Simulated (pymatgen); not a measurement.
# X-ray and neutron powder patterns of CrO₂

CrO₂ (space group Pnnm, No. 58), with a = 4.448 Å, b = 4.529 Å and c = 2.986 Å (computed by DFT). The two patterns below are simulations from the same structure, for Cu Kα₁ radiation (1.5406 Å) and neutrons of 1.225 Å (without magnetic scattering). The axis d doesn’t depend on the wavelength, so lines of the same planes stand at the same place.

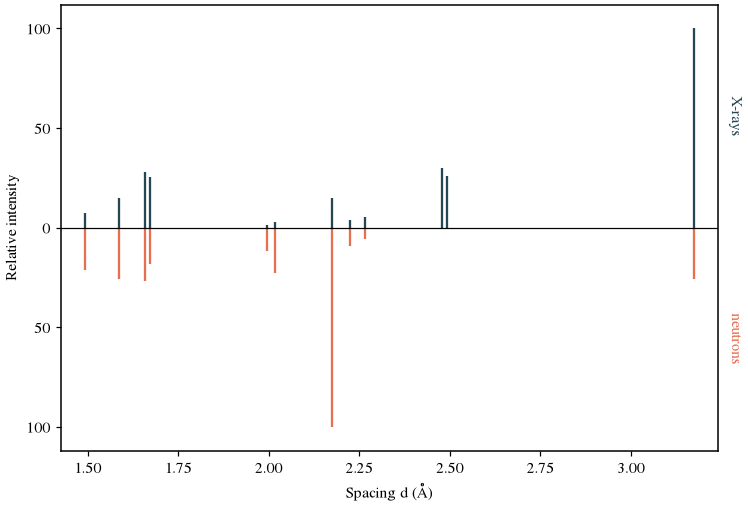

In the range that both cover, (110) (d = 3.174 Å) is the strongest line with X-rays and (111) (d = 2.175 Å) with neutrons. (111) goes from 15 % with X-rays to 100 % with neutrons. (110) goes from 100 % with X-rays to 26 % with neutrons. X-rays scatter from electrons, so Cr with 24 of them outweighs O with 8, and the atoms' scattering falls off towards small d. Neutrons scatter from nuclei, without such a fall-off, and with scattering lengths that have nothing to do with the number of electrons: 3.6 fm for Cr and 5.8 fm for O. The X-ray pattern was computed with B factors of 0.7 to 1.1 Å², the neutron pattern with B factors of 1.5 to 2.2 Å². Both patterns are scaled to their strongest line in the range shown; lines under about 1 % are missing. The run says nothing on whether this crystal structure is the stable one.

Wall times of the underlying runs (pymatgen, CrO2), all on 1 thread of Arm Neoverse V2, shared host:

| run | wall time |
| --- | --- |
| X-ray powder pattern | 1.3 s |
| neutron powder pattern | 1.3 s |
